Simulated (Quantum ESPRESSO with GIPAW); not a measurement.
# 11B shielding of BAs under strain

GIPAW runs (PBEsol, plane-wave PAW from pslibrary 1.0.0 recipes, cutoffs 55 and 330 Ry, one 12×12×12 mesh for all shielding runs; Quantum ESPRESSO with GIPAW, a patched development version; no spin-orbit coupling, no macroscopic shape term) on BAs, space group F-43m before straining. The cell below is strained along the z axis of the cell given, with the other two held, and the atoms were let relax in pw.x at each strain but kept their fractional coordinates.

```
CELL_PARAMETERS angstrom
0.00000 2.38850 2.38850
2.38850 0.00000 2.38850
2.38850 2.38850 0.00000
ATOMIC_POSITIONS crystal
As 0.25000 0.25000 0.25000
B 0.00000 0.00000 0.00000
```

The cell is an entry of the Crystallography Open Database; it need not be the form that is stable at ambient conditions.

The bonds are those of B (atom 2; BAs4). One row is withheld.

```
strain (%)  mean bond (Å)  σ_iso As (ppm)  σ_iso B (ppm)  span B (ppm)
        -2         2.0548         1500.60         109.65           6.2
      -1.5         2.0582               ?              ?             ?
        -1         2.0616         1492.27         108.00           3.1
         0         2.0685         1483.25         106.30           0.0
      +0.5         2.0720         1478.49         105.43           1.6
        +1         2.0754         1473.57         104.55           3.1
        +2         2.0824         1463.24         102.74           6.3
```

**Task.** Fit σ_iso of B against strain, judge whether a straight line is enough, and predict the withheld row at -1.5 %.

1. With n = 6: Σx = 0.500, Σy = 636.67, Σx² = 10.2500, Σxy = 35.445.

2. Slope b = (nΣxy − ΣxΣy)/(nΣx² − (Σx)²) = -1.73 ppm per %, intercept a = (Σy − bΣx)/n = 106.26 ppm.

3. Residuals (run less line), in the order of the table: -0.06, +0.02, +0.04, +0.04, +0.02, -0.07 ppm. They bend in one sense; the largest is 0.9 % of the range of σ, so a line serves for most purposes and a parabola takes up the rest: σ = 106.30 − 1.727 x − 0.026 x², with residuals of 0.01 ppm or less.

4. At -1.5 % (inside the fitted range) the line gives 108.84 ppm and the parabola 108.83 ppm.

5. The run gives:

```
strain (%)  mean bond (Å)  σ_iso As (ppm)  σ_iso B (ppm)  span B (ppm)
      -1.5         2.0582         1496.53         108.83           4.7
```

Prediction less run: the line misses by +0.01 ppm, the parabola hits it to the digits shown. By the parabola, a strain of +1 % changes σ of B by -1.75 ppm and one of −1 % by +1.70 ppm; the mean slope is -1.73 ppm per %, or 2.5 ppm for 0.01 Å of mean bond length. The shift moves the opposite way, scaled by the slope of a reference line. Over the table σ of As goes from 1500.60 to 1463.24 ppm. Zero strain is the database's lattice, not this functional's rest cell, and neither cutoff nor mesh was tested for the slopes. The omitted shape term, common to all sites, changes with strain too. This build of gipaw.x prints that it is not audited and that its numbers are no references by themselves. 11B is quadrupolar, so a real line also moves with the field gradient, which is not computed here.

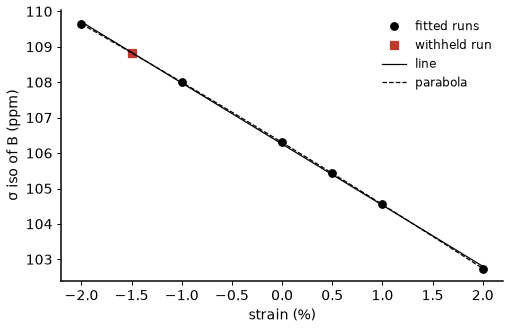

σ_iso of B against strain.

Wall times in the study that this comes from, which may hold more runs than are used here (PBEsol, BAs, 2 atoms), all on 4 MPI ranks of Arm Neoverse V2, shared host:

| program | run | k-mesh | cutoff | runs | wall time |
| --- | --- | --- | --- | --- | --- |
| Quantum ESPRESSO's pw.x | SCF | 7×7×7 | 55 Ry | 1 | 3.1 s |
| Quantum ESPRESSO's pw.x | SCF | 12×12×12 | 55 Ry | 7 | 5.7 to 11 s each |
| Quantum ESPRESSO's gipaw.x | NMR shieldings | 12×12×12 | 55 Ry | 7 | 63 s to 3 min each |
| Quantum ESPRESSO's pw.x | relaxation of atoms | 12×12×12 | 50 Ry | 6 | 8.6 to 8.7 s each |

Each time is that of one step. Some steps read the files of earlier runs, which need not all be listed here.

[Banner, clock, file and message-heading lines were taken out of the pw.x and gipaw.x logs.]

[Logs are printed without paths, hosts, clocks, repeated set-up lines and the standing remarks that a program may print on its own settings, such as how far it seeks lower states.]

[Hosts, paths, dates, database ids (printed as entryN), source tags and the programs' standing remarks are cut or masked in the printed files.]

[This study's Quantum ESPRESSO runs used a patched development version (8.0dev).]
